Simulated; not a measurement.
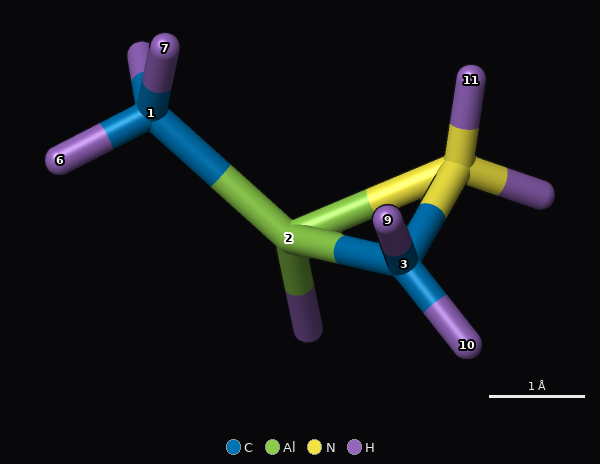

The structure (stick view, seen at a tilt; atoms are numbered from 1 in the order of the input). Sticks mark near contacts. Bond lengths as drawn: Al–C 1.95 to 1.96 Å, Al–H 1.59 Å, Al–N 2.00 Å, C–H 1.09 to 1.10 Å, C–N 1.53 Å and H–N 1.01 Å.

## Run report: C$_{2}$H$_{8}$AlN, single-point calculation

C$_{2}$H$_{8}$AlN, computed with RKS wB97M-V/def2-TZVPP.

The geometry comes from this level: PBE0-D4/def2-TZVP. Figures and captions count atoms from 1; the log counts them from 0 in places.

Log:
```
Functional definition: wB97M-V
  name "wB97M-V"
  cite "Mardirossian & Head-Gordon, J. Chem. Phys. 144, 214110 (2016) doi:10.1063/1.4952647"
  cite "Becke, J. Chem. Phys. 107, 8554 (1997) doi:10.1063/1.475007"
  cite "Vydrov & Van Voorhis, J. Chem. Phys. 133, 244103 (2010) doi:10.1063/1.3521275"
  # Of w^i u^j: cxij and so on, Table III.
  parameter omega = 0.3/bohr
  parameter cx = 0.15
  parameter cx01 = 1.007
  parameter cx10 = 0.259
  parameter css00 = 0.443
  parameter css04 = -1.437
  parameter css10 = -4.535
  parameter css20 = -3.390
  parameter css43 = 4.278
  parameter cos00 = 1.000
  parameter cos10 = 1.358
  parameter cos20 = 2.924
  parameter cos21 = -8.812
  parameter cos60 = -1.390
  parameter cos61 = 9.142
  parameter b = 6.0
  parameter c = 0.01
  gx(w, u) = 1 - cx + cx01*u + cx10*w
  gss(w, u) = css00 + css04*u^4 + css10*w + css20*w^2 + css43*w^4*u^3
  gos(w, u) = cos00 + cos10*w + (cos20 + cos21*u)*w^2 + (cos60 + cos61*u)*w^6
  exchange = spin_sum(e_x_unif_sr(omega)*gx(b97_w, b97_u_x)) + cx*exact_x_sr(omega) + exact_x_lr(omega)
  correlation = spin_sum(e_c_pw_mod_same_spin*gss(b97_w, b97_u_same))
      + integral(e_c_pw_mod_opposite_spin*gos(b97_w_opposite, b97_u_opposite)) + vv10(b, c)
1259 factors; their error is unknown
339 factors; integrals over basis functions are off by at most 1.1e-5 eV
mean field evaluation 1: about -10283.3479 eV, gradient 5.9e1 eV
mean field evaluation 2: about -10285.5668 eV, gradient 4.9e1 eV
mean field evaluation 4: about -10290.6856 eV, gradient 2.2e0 eV
mean field evaluation 8: about -10290.7059 eV, gradient 7.7e-2 eV
mean field evaluation 16: about -10290.6977 eV, gradient 1.2e-4 eV
mean field -10290.69768657 eV, -378.1761646960 hartree, gradient 4.1e-5 eV, S^2 0.000000; 0 other end points of the search recorded, 0 dependent functions left out
the calculation of the forces begins
reference -10290.69774178 eV, -378.1761667249 hartree; 20, 20 occupied and 227, 227 virtual orbitals, 1259 factors
Total energy: -10290.69774178 eV, -378.1761667249 hartree
Atom 0 at    -1.307231     1.350471    -0.569905 Å, force    -0.016458     0.023805    -0.003479 eV/Å
Atom 1 at    -0.611600    -0.073902     0.581703 Å, force    -0.110765    -0.042830     0.070606 eV/Å
Atom 2 at     1.319412    -0.313570     0.765406 Å, force     0.138768     0.162248     0.203268 eV/Å
Atom 3 at     0.759216    -1.215094    -0.331447 Å, force    -0.043306    -0.176553    -0.200884 eV/Å
Atom 4 at    -2.153999     1.010286    -1.173785 Å, force     0.061561     0.028490     0.039618 eV/Å
Atom 5 at    -1.664259     2.198260     0.024207 Å, force     0.024236    -0.055888    -0.050137 eV/Å
Atom 6 at    -0.545612     1.739204    -1.253080 Å, force    -0.052411    -0.024038     0.043067 eV/Å
Atom 7 at    -1.543530    -0.999700     1.482371 Å, force     0.085037     0.088125    -0.076892 eV/Å
Atom 8 at     2.038665     0.384962     0.343661 Å, force    -0.052021    -0.063390     0.024428 eV/Å
Atom 9 at     1.790239    -0.907510     1.544771 Å, force    -0.034545     0.039135    -0.071696 eV/Å
Atom 10 at     1.140149    -1.027969    -1.248350 Å, force    -0.008524    -0.023319     0.046300 eV/Å
Atom 11 at     0.855549    -2.200638    -0.131450 Å, force     0.008429     0.044214    -0.024200 eV/Å
Dipole moment:     0.466547    -0.279233    -0.337098 e Å
```

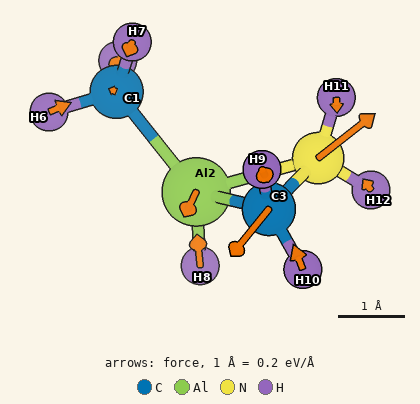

Forces on the atoms as orange arrows (ball-and-stick view, seen at a tilt; atoms are numbered from 1 in the order of the input). The largest act on C3 (0.29 eV/Å); N4 (0.27 eV/Å); H8 (0.14 eV/Å); Al2 (0.14 eV/Å), among others. The geometry is not a stationary point of this energy.

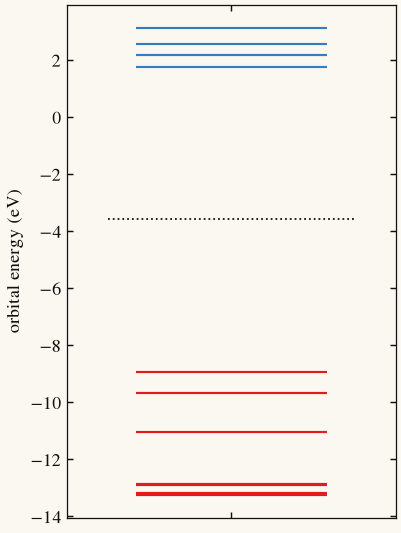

Orbital energies near the frontier; the dotted line parts filled from empty levels, and levels within 0.02 eV of each other stand side by side. Highest filled −8.92 eV, lowest empty 1.74 eV, 10.66 eV apart.

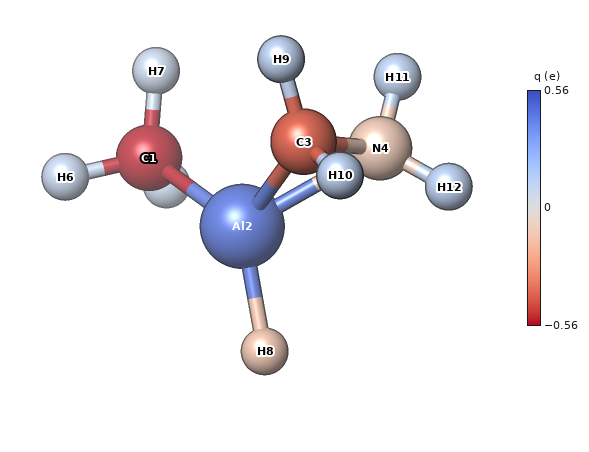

Mulliken charges, as the colour of each atom (ball-and-stick view, seen at a tilt; atoms are numbered from 1 in the order of the input). By element: C −0.53 to −0.41, Al +0.44, N −0.12 and H −0.14 to +0.13 e.

The run was set up as follows.

The input:
```yaml
crystal:
  periodic: [false, false, false]
  atoms:
    - {symbol: C, position_ang: [-1.307231, 1.350471, -0.569905]}
    - {symbol: Al, position_ang: [-0.611600, -0.073902, 0.581703]}
    - {symbol: C, position_ang: [1.319412, -0.313570, 0.765406]}
    - {symbol: N, position_ang: [0.759216, -1.215094, -0.331447]}
    - {symbol: H, position_ang: [-2.153999, 1.010286, -1.173785]}
    - {symbol: H, position_ang: [-1.664259, 2.198260, 0.024207]}
    - {symbol: H, position_ang: [-0.545612, 1.739204, -1.253080]}
    - {symbol: H, position_ang: [-1.543530, -0.999700, 1.482371]}
    - {symbol: H, position_ang: [2.038665, 0.384962, 0.343661]}
    - {symbol: H, position_ang: [1.790239, -0.907510, 1.544771]}
    - {symbol: H, position_ang: [1.140149, -1.027969, -1.248350]}
    - {symbol: H, position_ang: [0.855549, -2.200638, -0.131450]}
basis:
  gaussian: {orbitals: def2-TZVPP}
hamiltonian: {xc: {name: wB97M-V}}
output: {forces: true, orbitals: {seedname: orbitals}}
```

Launch command:
```bash
dft run in.yaml --threads 2 --pin off --events-out ev --progress --plain --max-ram 4352MiB
```

Results in brief:

| quantity | value |
| --- | --- |
| outcome | converged |
| total energy | −10290.6977 eV |
| SCF solution under orbital rotations | stable |
| HOMO | −8.92 eV |
| LUMO | 1.74 eV |
| largest force (length of the vector) | 0.295 eV/Å |
| dipole moment | 3.07 D |
| hardware | 2 threads of Intel Xeon @ 3.00GHz, 11 GiB of memory available, shared host |
| wall time | 13 s (CPU time 25 s) |
| peak memory | 0.81 GiB |
